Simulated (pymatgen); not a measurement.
# X-ray and neutron powder patterns of Na₂CrO₄

Na₂CrO₄, orthorhombic, space group Cmcm (No. 63); a = 5.862 Å, b = 9.251 Å and c = 7.145 Å. Both patterns were computed from this one structure by kinematic theory, for Cu Kα radiation (1.5418 Å) and neutrons of 1.494 Å (nuclear scattering alone). The axis Q = 4π sin θ/λ doesn’t depend on the wavelength, so lines of the same planes stand at the same place.

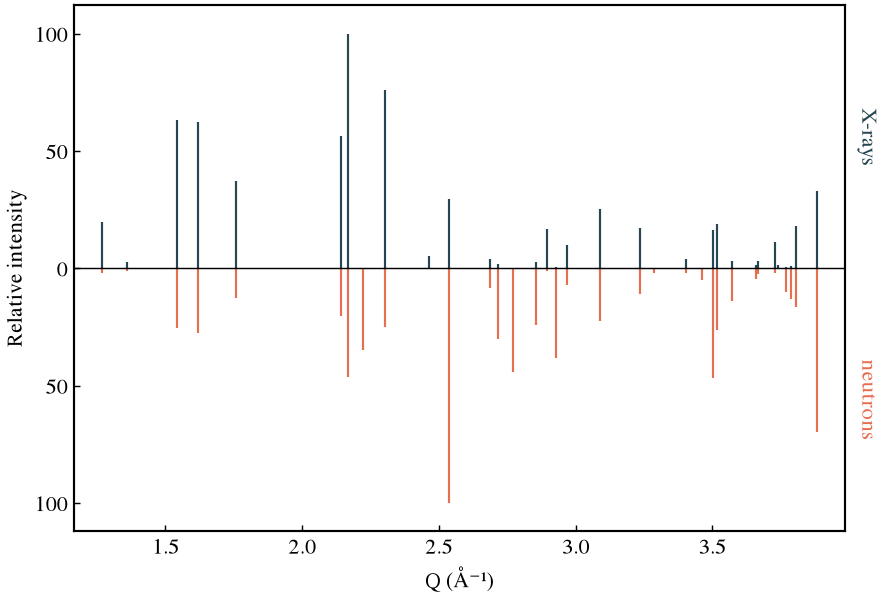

In the range that both cover, (112) (d = 2.897 Å) is the strongest line with X-rays and (220) (d = 2.476 Å) with neutrons. (220) goes from 29 % with X-rays to 100 % with neutrons. (112) goes from 100 % with X-rays to 46 % with neutrons. X-rays scatter from electrons, so Cr with 24 of them outweighs O with 8, and the atoms' scattering falls off towards high Q. Neutrons scatter from nuclei, without such a fall-off, and with scattering lengths that have nothing to do with the number of electrons: 3.6 fm for Cr, 3.6 fm for Na and 5.8 fm for O. The X-ray pattern was computed with the atoms at rest, the neutron pattern with B factors of 1.3 to 1.7 Å². Both patterns are scaled to their strongest line in the range shown; lines under about 0.5 % are missing.

Measured cost of the runs behind these results (pymatgen, Na2CrO4), all on 1 thread of Arm Neoverse V2, shared host:

| run | wall time |
| --- | --- |
| X-ray powder pattern | 1.2 s |
| neutron powder pattern | 1.3 s |
